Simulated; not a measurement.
# KSi4I3: what a guessed cell relaxes into, part 2 of 2

Where does this trial cell of KSi4I3 go when cell and atoms are let free?

DFT PBE, scalar-relativistic, plane waves, PAW.

## (3) Full relaxation

Contents of input.yaml:

```yaml
crystal:
  lattice:
    - [6.37590158, 0.0, 0.0]
    - [0.0, 6.37590158, 0.0]
    - [0.0, 0.0, 6.37590158]
  atoms:
    - { symbol: K, position: [0.5, 0.5, 0.5] }
    - { symbol: Si, position: [0.5, 0.5, 0.0] }
    - { symbol: Si, position: [0.5, 0.0, 0.5] }
    - { symbol: Si, position: [0.0, 0.5, 0.5] }
    - { symbol: Si, position: [0.0, 0.0, 0.0] }
    - { symbol: I, position: [0.0, 0.0, 0.5] }
    - { symbol: I, position: [0.0, 0.5, 0.0] }
    - { symbol: I, position: [0.5, 0.0, 0.0] }
basis:
  ecutwfc: 420
kpoints:
  mp_grid: { grid: [6, 6, 6] }
hamiltonian:
  xc: pbe
scf:
  occupations: { method: gaussian, width: 0.1 }
output:
  forces: true
  stress: true
  eigenvalues: true
  write_density: true
  write_potential: true
  elf: true
  volumetric_format: npy
relax:
  adjacent_minimum: "off"
  f_tol: 0.01
  max_steps: 80
  cell: { stress_tol: 0.05 }
```

Command:

```sh
> dft run input.yaml --threads 1 --pin off --max-ram 2048MiB --backend cpu --events-out ev --progress --plain --runs-dir out
```

What it wrote:

```text
Warning: RAYON_NUM_THREADS=1 ignored (pool sized by the plan → 1); use --threads N
Engine: dft, aarch64-unknown-linux-gnu
Pseudopotentials: kind: paw
Pseudopotential: K, paw, valence charge 9, recommended cutoff 420 eV (normal), K.paw
Pseudopotential: Si, paw, valence charge 4, recommended cutoff 420 eV (normal), Si.paw
Pseudopotential: I, paw, valence charge 17, recommended cutoff 420 eV (normal), I.paw
Functional definition: PBE
  parameter kappa = 0.804
  parameter beta = 0.06672455060314922
  exchange = pbe_x(kappa = kappa, mu = beta*pi^2/3)
  correlation = pbe_c(beta = beta)
Crystal: 8 atoms, lattice volume = 259.194 Å³
Basis set: ecut = 420 eV, 5041 PW (Γ), exchange–correlation on 90×90×90 points (8 copies of the dense FFT grid, shifted against one another)
Bands: 46, of which v1, the nominal top of the filled ones, is band 38 counted from 1 (37 counted from 0)
Symmetry: 48 space group operations
Space group: Pm-3m (ITA 221), of the structure as read, at distance tolerance 6.4e-5 Å
k-points: 20 of 216
Non-local potential: K, projectors of the file, l = 0: 3, l = 1: 2, l = 2: 2
Non-local potential: Si, projectors of the file, l = 0: 2, l = 1: 2, l = 2: 2
Non-local potential: I, projectors of the file, l = 0: 2, l = 1: 2, l = 2: 2, l = 3: 2
PAW form: soft (Blöchl's): semilocal exchange-correlation on the pseudo side does not see the compensation charge
PAW one-centre angular grid: K, 110 points (default); XC on 64 Gauss nodes
PAW one-centre angular grid: Si, 110 points (default); XC on 64 Gauss nodes
PAW one-centre angular grid: I, 590 points (default); XC on 64 Gauss nodes
Initial density: superposition of atomic densities (neutral atoms: chi_scale 0, normalization atom), corrected by the library's trained network
Initial wavefunctions: pseudopotential atomic-orbital guess
Functional: x = pbe(κ = 0.804, μ = 0.2195149727645171), c = pbe(β = 0.06672455060314922)
SCF iter   1: F=—  HF=-26612.272632 eV  |F-HF|=—  |Δ(HF+E_count)|=         —  Δρ=1.10e-2  dr2=1.59e0  ethr=1.77e-3  ⟨swp⟩=12.6  Hψ=9735  notcnv=0  defer=24
automatic band count: the SCF goes on with 54 bands, as 46 were too few: the levels above may hold too much charge
preconditioner: auto → Kerker (q_TF=auto, 2.224 Å⁻¹)  [metal: Δε(μ)=0.027 eV  Ē_g=9.525 eV  σ=0.100 eV  W_gap=0.15  n_scr=56 (ndim 8)  ℏωp=15.3 eV  f_vac=0.000  D(μ)=16.60/eV (n_scr^D=170)]
SCF iter   2: F=—  HF=-26612.173035 eV  |F-HF|=—  |Δ(HF+E_count)|=   9.96e-2  Δρ=4.60e-3  dr2=3.19e-1  ethr=1.77e-3  ⟨swp⟩=1.1  Hψ=1262  notcnv=0  defer=24
SCF iter   3: F=—  HF=-26612.147036 eV  |F-HF|=—  |Δ(HF+E_count)|=   2.60e-2  Δρ=1.10e-3  dr2=8.56e-3  ethr=4.19e-4  ⟨swp⟩=1.0  Hψ=954  notcnv=0  defer=29
SCF iter   4: F=—  HF=-26612.147367 eV  |F-HF|=—  |Δ(HF+E_count)|=   3.31e-4  Δρ=5.36e-4  dr2=1.12e-3  ethr=1.13e-5  ⟨swp⟩=2.3  Hψ=1483  notcnv=0  defer=29
SCF iter   5: F=—  HF=-26612.147166 eV  |F-HF|=—  |Δ(HF+E_count)|=   2.01e-4  Δρ=2.34e-4  dr2=4.73e-4  ethr=1.47e-6  ⟨swp⟩=2.1  Hψ=1733  notcnv=0  defer=29
SCF iter   6: F=—  HF=-26612.147153 eV  |F-HF|=—  |Δ(HF+E_count)|=   1.28e-5  Δρ=7.27e-5  dr2=3.66e-5  ethr=6.22e-7  ⟨swp⟩=1.0  Hψ=954  notcnv=0  defer=29
SCF iter   7: F=—  HF=-26612.147100 eV  |F-HF|=—  |Δ(HF+E_count)|=   5.25e-5  Δρ=1.41e-5  dr2=9.31e-7  ethr=4.82e-8  ⟨swp⟩=2.0  Hψ=1415  notcnv=0  defer=66
SCF iter   8: F=-26612.147101 eV  HF=-26612.147101 eV  |F-HF|=2.97e-8  |Δ(HF+E_count)|=   4.22e-7  Δρ=3.70e-6  dr2=5.31e-8  ethr=1.32e-10  ⟨swp⟩=19.6  Hψ=8708  notcnv=0
SCF 1 converged in 8 iterations: F = -26612.147101 eV  dr2 = 5.31e-8
relax step   1: F+E_penalty+E_count = -26612.14710084 eV  Δ(F+E_penalty+E_count) = +0.000e0 eV  max|allowed force component| = 2.790e-29 eV/Å  Δτ_max = 0.0000 Å  P = -1.115 GPa  Ω = 259.194 Å³  (8 SCF iters, dr2 threshold 1.00e-7 eV, accepted)
Crystal: 8 atoms, lattice volume = 249.348 Å³
Basis set: ecut = 420 eV, 4945 PW (Γ), exchange–correlation on 90×90×90 points (8 copies of the dense FFT grid, shifted against one another)
Bands: 54, of which v1, the nominal top of the filled ones, is band 38 counted from 1 (37 counted from 0)
Initial density: handed on by an earlier stage of this run
Initial wavefunctions: those handed on with the density
iter 1 solved again at ethr=3.18e-4 eV; its pass at ethr=3.10e-3 eV (dr2=2.42e-1 eV) is discarded
SCF iter   1: F=—  HF=-26612.221933 eV  |F-HF|=—  |Δ(HF+E_count)|=         —  Δρ=4.19e-3  dr2=2.42e-1  ethr=3.18e-4  ⟨swp⟩=1.9  Hψ=5181  notcnv=0
preconditioner: auto → Kerker (q_TF=auto, 2.238 Å⁻¹)  [metal: Δε(μ)=0.003 eV  Ē_g=9.661 eV  σ=0.100 eV  W_gap=0.02  n_scr=56 (ndim 8)  ℏωp=15.6 eV  f_vac=0.000  D(μ)=15.28/eV (n_scr^D=170)]
SCF iter   2: F=—  HF=-26612.200882 eV  |F-HF|=—  |Δ(HF+E_count)|=   2.11e-2  Δρ=2.05e-3  dr2=6.24e-2  ethr=3.18e-4  ⟨swp⟩=1.7  Hψ=1126  notcnv=0
SCF iter   3: F=—  HF=-26612.191835 eV  |F-HF|=—  |Δ(HF+E_count)|=   9.05e-3  Δρ=7.41e-4  dr2=3.05e-3  ethr=8.21e-5  ⟨swp⟩=1.0  Hψ=1080  notcnv=0
SCF iter   4: F=—  HF=-26612.191503 eV  |F-HF|=—  |Δ(HF+E_count)|=   3.31e-4  Δρ=1.83e-4  dr2=1.75e-4  ethr=4.02e-6  ⟨swp⟩=2.0  Hψ=1480  notcnv=0
SCF iter   5: F=—  HF=-26612.191441 eV  |F-HF|=—  |Δ(HF+E_count)|=   6.23e-5  Δρ=6.52e-5  dr2=2.53e-5  ethr=2.31e-7  ⟨swp⟩=2.6  Hψ=1828  notcnv=0
SCF iter   6: F=—  HF=-26612.191439 eV  |F-HF|=—  |Δ(HF+E_count)|=   2.42e-6  Δρ=1.58e-5  dr2=1.20e-6  ethr=3.33e-8  ⟨swp⟩=2.2  Hψ=1717  notcnv=0
SCF iter   7: F=-26612.191439 eV  HF=-26612.191439 eV  |F-HF|=5.28e-9  |Δ(HF+E_count)|=   1.80e-8  Δρ=4.09e-6  dr2=6.35e-8  ethr=1.05e-9  ⟨swp⟩=17.1  Hψ=8194  notcnv=0
the search or the solves at the SCF's close seem to have found levels that the self-consistency loop had missed (the run counts 1). By its estimate they hold under 1e-12 electrons; where the run keeps them, the occupations were computed again with them
SCF 2 converged in 7 iterations: F = -26612.191439 eV  dr2 = 6.35e-8
relax step   2: F+E_penalty+E_count = -26612.19143873 eV  Δ(F+E_penalty+E_count) = -4.434e-2 eV  max|allowed force component| = 2.306e-29 eV/Å  Δτ_max = 0.0000 Å  P = -0.269 GPa  Ω = 249.348 Å³  energy of the carried Pulay correction = +8.476e-4 eV  (7 SCF iters, dr2 threshold 8.00e-7 eV, accepted)
Crystal: 8 atoms, lattice volume = 246.369 Å³
Basis set: ecut = 420 eV, 4801 PW (Γ), exchange–correlation on 90×90×90 points (8 copies of the dense FFT grid, shifted against one another)
iter 1 solved again at ethr=3.04e-5 eV; its pass at ethr=3.10e-3 eV (dr2=2.31e-2 eV) is discarded
SCF iter   1: F=—  HF=-26612.197050 eV  |F-HF|=—  |Δ(HF+E_count)|=         —  Δρ=1.33e-3  dr2=2.39e-2  ethr=3.04e-5  ⟨swp⟩=1.9  Hψ=4406  notcnv=0
preconditioner: auto → Kerker (q_TF=auto, 2.243 Å⁻¹)  [metal: Δε(μ)=0.013 eV  Ē_g=9.701 eV  σ=0.100 eV  W_gap=0.07  n_scr=56 (ndim 8)  ℏωp=15.7 eV  f_vac=0.000  D(μ)=15.59/eV (n_scr^D=170)]
SCF iter   2: F=—  HF=-26612.194996 eV  |F-HF|=—  |Δ(HF+E_count)|=   2.05e-3  Δρ=6.49e-4  dr2=6.12e-3  ethr=3.04e-5  ⟨swp⟩=1.0  Hψ=1080  notcnv=0
SCF iter   3: F=—  HF=-26612.194094 eV  |F-HF|=—  |Δ(HF+E_count)|=   9.01e-4  Δρ=2.37e-4  dr2=3.12e-4  ethr=8.05e-6  ⟨swp⟩=1.0  Hψ=1080  notcnv=0
SCF iter   4: F=—  HF=-26612.194059 eV  |F-HF|=—  |Δ(HF+E_count)|=   3.54e-5  Δρ=6.16e-5  dr2=1.87e-5  ethr=4.11e-7  ⟨swp⟩=2.0  Hψ=1488  notcnv=0
SCF iter   5: F=—  HF=-26612.194008 eV  |F-HF|=—  |Δ(HF+E_count)|=   5.13e-5  Δρ=2.22e-5  dr2=2.79e-6  ethr=2.46e-8  ⟨swp⟩=3.0  Hψ=2016  notcnv=0
SCF iter   6: F=-26612.194007 eV  HF=-26612.194007 eV  |F-HF|=6.63e-8  |Δ(HF+E_count)|=   1.96e-7  Δρ=4.86e-6  dr2=1.70e-7  ethr=2.39e-10  ⟨swp⟩=10.8  Hψ=8185  notcnv=0
SCF 3 converged in 6 iterations: F = -26612.194007 eV  dr2 = 1.70e-7
relax step   3: F+E_penalty+E_count = -26612.19400732 eV  Δ(F+E_penalty+E_count) = -2.569e-3 eV  max|allowed force component| = 2.196e-29 eV/Å  Δτ_max = 0.0000 Å  P = +0.025 GPa  Ω = 246.369 Å³  energy of the carried Pulay correction = +1.111e-3 eV  (6 SCF iters, dr2 threshold 1.81e-7 eV, accepted)
Initial wavefunctions: pseudopotential atomic-orbital guess (no wavefunctions were taken with the density)
iter 1 solved again at ethr=2.96e-7 eV; its pass at ethr=3.10e-3 eV (dr2=2.25e-4 eV) is discarded
SCF iter   1: F=—  HF=-26612.193011 eV  |F-HF|=—  |Δ(HF+E_count)|=         —  Δρ=2.86e-5  dr2=5.28e-7  ethr=2.96e-7  ⟨swp⟩=3.4  Hψ=8905  notcnv=0  defer=1
preconditioner: auto → Kerker (q_TF=auto, 2.243 Å⁻¹)  [metal: Δε(μ)=0.012 eV  Ē_g=9.705 eV  σ=0.100 eV  W_gap=0.07  n_scr=56 (ndim 8)  ℏωp=15.7 eV  f_vac=0.000  D(μ)=15.84/eV (n_scr^D=170)]
SCF iter   2: F=—  HF=-26612.192963 eV  |F-HF|=—  |Δ(HF+E_count)|=   4.77e-5  Δρ=1.48e-5  dr2=1.64e-7  ethr=6.94e-10  ⟨swp⟩=2.2  Hψ=1897  notcnv=0
SCF iter   3: F=—  HF=-26612.192964 eV  |F-HF|=—  |Δ(HF+E_count)|=   3.33e-7  Δρ=3.03e-6  dr2=2.89e-8  ethr=2.16e-10  ⟨swp⟩=2.0  Hψ=1860  notcnv=0
SCF iter   4: F=—  HF=-26612.192964 eV  |F-HF|=—  |Δ(HF+E_count)|=   8.23e-9  Δρ=1.02e-6  dr2=5.13e-9  ethr=3.80e-11  ⟨swp⟩=2.2  Hψ=1409  notcnv=0
SCF iter   5: F=—  HF=-26612.192964 eV  |F-HF|=—  |Δ(HF+E_count)|=  2.80e-10  Δρ=2.77e-7  dr2=5.50e-10  ethr=6.74e-12  ⟨swp⟩=2.2  Hψ=1482  notcnv=0
SCF iter   6: F=-26612.192964 eV  HF=-26612.192964 eV  |F-HF|=3.64e-12  |Δ(HF+E_count)|=  2.91e-11  Δρ=7.82e-8  dr2=2.22e-11  ethr=1.00e-12  ⟨swp⟩=8.8  Hψ=6091  notcnv=0
SCF 4 converged in 6 iterations: F = -26612.192964 eV  dr2 = 2.22e-11
relax step   4: F+E_penalty+E_count = -26612.19296353 eV  Δ(F+E_penalty+E_count) = +1.044e-3 eV  max|allowed force component| = 1.214e-29 eV/Å  Δτ_max = 0.0000 Å  P = +0.023 GPa  Ω = 246.369 Å³  stress off target by 2.26e-2 GPa  SCF on the basis re-selected at this cell (its energy is not comparable with the rows above)  (6 SCF iters)
basis re-selected at this cell: Δ(F+E_penalty+E_count) = +1.044e-3 eV, ΔP = -0.002 GPa vs the last step (what re-selecting the basis moved, of the pressure what is left beyond the Pulay correction that the steps carried, after the strain that the cell walked since its last selection, with what the two solves' SCF thresholds leave and, on support functions, any second-order correction that the steps lacked; it is no measure of the basis error at this ecutwfc). This SCF's stress stands 2.26e-2 GPa from its target on what of the cell is left free (relax.cell.stress_tol is 5.00e-2 GPa) and its largest allowed force component is 1.21e-29 eV/Å (relax.f_tol is 1.00e-2 eV/Å): within both
SCF converged after 6 iterations
Free energy (F): -26612.192964 eV
Harris-Foulkes:  -26612.192964 eV  (|F-HF|=3.64e-12)
Internal energy: -26612.113784 eV  (E = F + TS)
E sigma→0 (E₀):  -26612.153374 eV
Entropy (-TS):   -0.079179 eV (-9.897 meV/atom)
Fermi energy:    6.493853 eV
--- Per-component energies (eV) ---
  E_band       = -1263.925352
  E_kinetic    = 961.997596
  E_local      = -7155.562137  (includes V_loc(G=0)·N_el)
  E_nonlocal   = -157.742297
  E_hartree    = 3543.634265
  E_xc         = -732.007645
  E_vxc        = -726.017648  (∫ρ·V_xc dr)
  E_paw        = -17271.294817  (= ΣΔE_a)
  E_vpaw       = -1273.869311  (= ΣTr[D̂ρ^β])
  E_aug_tail   = 0.000015  (compensation charges beyond the density's cutoff)
  E_ewald      = -5801.138765
  E_smearing   = -0.079179  (= −TS)
  E_closure    = -0.000000  (closes the sum)
  Σ components = -26612.192964   (vs F -26612.192964, Δ=0.00e0)
--- Forces (eV/Å), atoms counted from 1 ---
  atom   1  K     -0.00000000    -0.00000000     0.00000000
  atom   2  Si    -0.00000000    -0.00000000     0.00000000
  atom   3  Si     0.00000000     0.00000000     0.00000000
  atom   4  Si     0.00000000    -0.00000000    -0.00000000
  atom   5  Si    -0.00000000    -0.00000000    -0.00000000
  atom   6  I      0.00000000    -0.00000000    -0.00000000
  atom   7  I     -0.00000000     0.00000000     0.00000000
  atom   8  I      0.00000000    -0.00000000     0.00000000
  max |Σ_I F_I| component: 1.72e-29 eV/Å
--- Stress (GPa, compression-positive) ---
        0.022596      -0.000000      -0.000000
       -0.000000       0.022596       0.000000
       -0.000000       0.000000       0.022596
  P = ⅓ Tr σ = 0.0226 GPa (0.226 kbar)
--- Band table (eV; the first three rows and the last of 20) ---
  k-point 0: bands = ["-40.0946", "-40.0946", "-40.0946", "-40.0941", "-40.0941", "-40.0941", "-40.0920", "-40.0918", "-40.0918", "-40.0889", "-40.0889", "-40.0889", "-40.0887", "-40.0887", "-40.0885", "-23.5781", "-8.0093", "-7.4115", "-7.4115", "-7.1869", "-7.1869", "-7.1869", "-0.6392", "-0.2130", "-0.2130", "0.0695", "0.6827", "0.6827", "0.6827", "1.8641", "1.8641", "1.8641", "2.5633", "2.5633", "2.5633", "6.8510", "6.8510", "6.8510", "8.5389", "8.5389", "8.5389", "8.6333", "8.6333", "8.6333", "9.5202", "9.5202", "9.5202", "10.0297", "10.0297", "10.0297", "10.7710", "10.7710", "10.7710", "11.4822"]
  k-point 1: bands = ["-40.0946", "-40.0946", "-40.0946", "-40.0942", "-40.0942", "-40.0941", "-40.0920", "-40.0918", "-40.0918", "-40.0889", "-40.0889", "-40.0889", "-40.0887", "-40.0887", "-40.0885", "-23.5780", "-7.9779", "-7.4530", "-7.4053", "-7.1867", "-7.1867", "-7.1776", "-0.8522", "-0.4557", "-0.3270", "-0.0761", "0.7379", "0.7379", "1.2279", "1.8221", "1.8221", "2.3409", "2.4991", "2.4991", "2.9851", "6.6354", "6.7272", "6.7272", "7.7969", "8.6087", "8.6087", "8.6304", "8.7608", "8.9124", "8.9124", "9.3155", "9.5350", "9.5350", "9.9649", "9.9649", "10.4845", "11.1062", "11.1062", "11.7297"]
  k-point 2: bands = ["-40.0946", "-40.0945", "-40.0945", "-40.0943", "-40.0943", "-40.0941", "-40.0919", "-40.0918", "-40.0918", "-40.0889", "-40.0889", "-40.0889", "-40.0887", "-40.0886", "-40.0885", "-23.5780", "-7.8983", "-7.5451", "-7.3927", "-7.1862", "-7.1862", "-7.1668", "-1.0686", "-0.8011", "-0.7246", "-0.0581", "0.8784", "0.8784", "1.6896", "1.6896", "2.3069", "2.3960", "2.3960", "3.3195", "3.7107", "6.2670", "6.5314", "6.5314", "6.5582", "7.3819", "7.9236", "8.7002", "8.7002", "8.9010", "9.2532", "9.2532", "9.7315", "9.7315", "9.9077", "10.1510", "10.1510", "11.9931", "11.9931", "12.0697"]
  k-point 19: bands = ["-40.0944", "-40.0944", "-40.0944", "-40.0943", "-40.0943", "-40.0943", "-40.0918", "-40.0918", "-40.0918", "-40.0889", "-40.0889", "-40.0889", "-40.0886", "-40.0886", "-40.0886", "-23.5778", "-7.5524", "-7.5524", "-7.5524", "-7.2079", "-7.2079", "-7.2079", "-2.0743", "-1.4228", "-1.4228", "-1.4228", "3.0298", "3.0298", "3.0638", "3.0638", "3.0638", "4.2124", "4.4548", "4.4548", "4.4548", "4.7888", "5.7826", "5.7826", "5.7826", "6.2259", "6.2259", "6.2259", "6.3090", "6.3090", "6.3090", "6.4836", "6.4836", "11.7522", "11.7522", "11.7522", "13.4293", "13.8518", "13.8518", "13.8518"]
--- Relaxed structure (3 steps of the walk, 3 accepted, 1 SCFs on fresh bases) ---
  F+E_penalty+E_count = -26612.19296353 eV   max|allowed force component| = 1.214e-29 eV/Å   (the final SCF, on the basis selected at the relaxed cell)
  cell:  # Å, volume = 246.3688 Å³
    - [6.2689558399234775, 5.135813185032629e-34, -2.5679065925163143e-34]
    - [5.135813185032629e-34, 6.2689558399234775, 0.0]
    - [-2.5679065925163143e-34, 0.0, 6.2689558399234775]
  atoms:
    - { symbol: K, position: [0.5, 0.5, 0.5] }
    - { symbol: Si, position: [0.5, 0.5, -2.8625310045087415e-48] }
    - { symbol: Si, position: [0.5, -8.59935317825063e-47, 0.5] }
    - { symbol: Si, position: [1.3307695491549042e-47, 0.5, 0.5] }
    - { symbol: Si, position: [-4.594498683026296e-46, 4.0851117222174004e-46, -1.2019242895490776e-47] }
    - { symbol: I, position: [-2.675704751273297e-47, -4.936474760647998e-47, 0.5] }
    - { symbol: I, position: [6.023877103605791e-47, 0.5, -7.440483697208575e-48] }
    - { symbol: I, position: [0.5, 2.0704839103200203e-46, 1.5453925553753075e-47] }
```

It took 98 s on 1 thread of Arm Neoverse V1, shared host; peak memory 0.59 GiB.

Step by step:

```csv
step,E - E(step 1) (eV/cell),largest force component (eV/Å),pressure (GPa),volume (Å³)
1,0.0000,0.0000,-1.12,259.19
2,-0.0443,0.0000,-0.27,249.35
3,-0.0469,0.0000,0.02,246.37
4,-0.0459,0.0000,0.02,246.37
```

Step 1 is the start. Step 4 repeats the geometry before it on a plane-wave basis chosen anew for that cell, so its energy need not be comparable with the rows above.

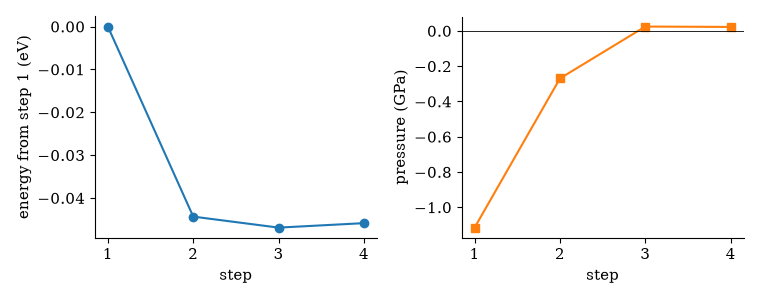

Energy and pressure along the relaxation.

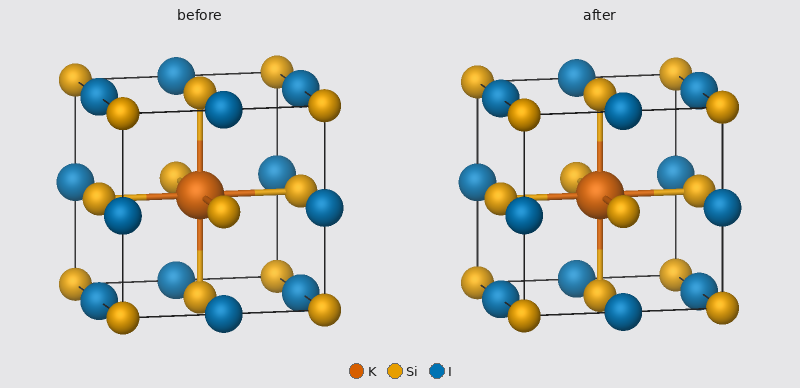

Before and after, at one scale.

|  | before | after | change |
| --- | --- | --- | --- |
| a (Å) | 6.376 | 6.269 | -1.7 % |
| b (Å) | 6.376 | 6.269 | -1.7 % |
| c (Å) | 6.376 | 6.269 | -1.7 % |
| volume (Å³/atom) | 32.40 | 30.80 | -4.9 % |
| shortest distance (Å) | 3.188 | 3.134 | -1.7 % |
| space group (0.01 Å) | Pm-3m | Pm-3m | same |

The run keeps the 48 symmetry operations of the start, so it could not have lowered the symmetry.

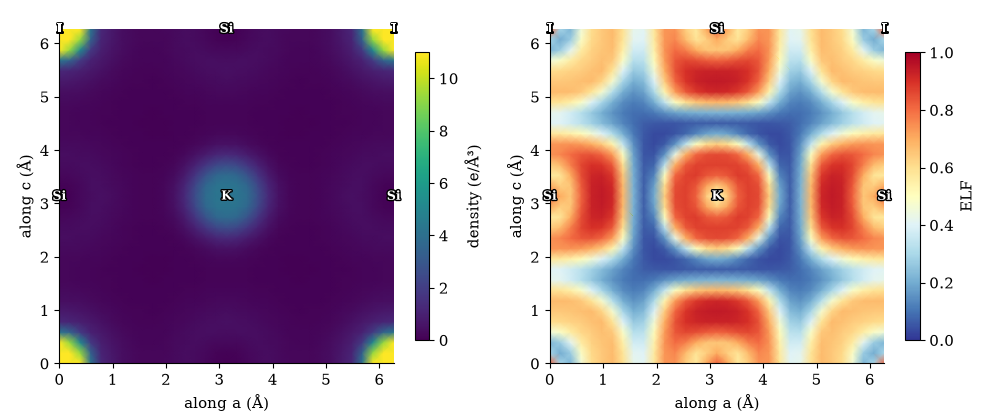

Density (left) and ELF (right) in a lattice plane of the grid's cell (edges 6.27 and 6.27 Å, at 0.500 of the third edge), which holds K and Si and I. Only atoms in the plane are labelled; the density scale stops at 10.99 e/Å³. Both are smooth fields of the valence electrons: close to the nuclei they are not physical.

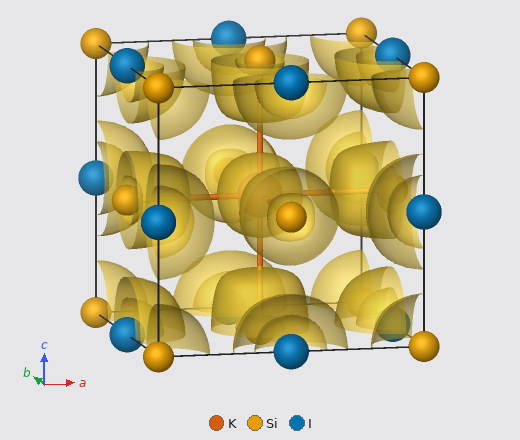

Surface of ELF = 0.62, drawn in one cell.

Maxima of ELF outside the ion cores: 0.94 in the shell around Si, 1.0 Å from Si; 0.68 on the I–Si line, 1.2 Å from I; 0.67 beside I, off the lines to its neighbours, 1.2 Å from I.

## (4) What came out

The summary covers parts 1 to 2. Changes of volume or cell count from the first structure of part 1.

| quantity | value |
| --- | --- |
| symmetry at the end (tolerance 0.05 Å) | space group Pm-3m (No. 221) |
| conventional cell | a = 6.269 Å, b = 6.269 Å, c = 6.269 Å, α = 90.00°, β = 90.00°, γ = 90.00° |
| volume | 30.80 Å³/atom |
| energy over the elements | +0.95 eV/atom |
| gap on the mesh | none (metal) |

**Reading.** The space group Pm-3m (No. 221) is kept, and the volume per atom shrinks by 4.9 % from the first guess. The formation energy is positive, so the separate elements lie lower. No finished test with a distortion of lower symmetry is shown, so the end may be a saddle point. The runs treat I without spin-orbit coupling. Spin polarisation is off in the runs that give these values; a magnetic solution could lie lower.
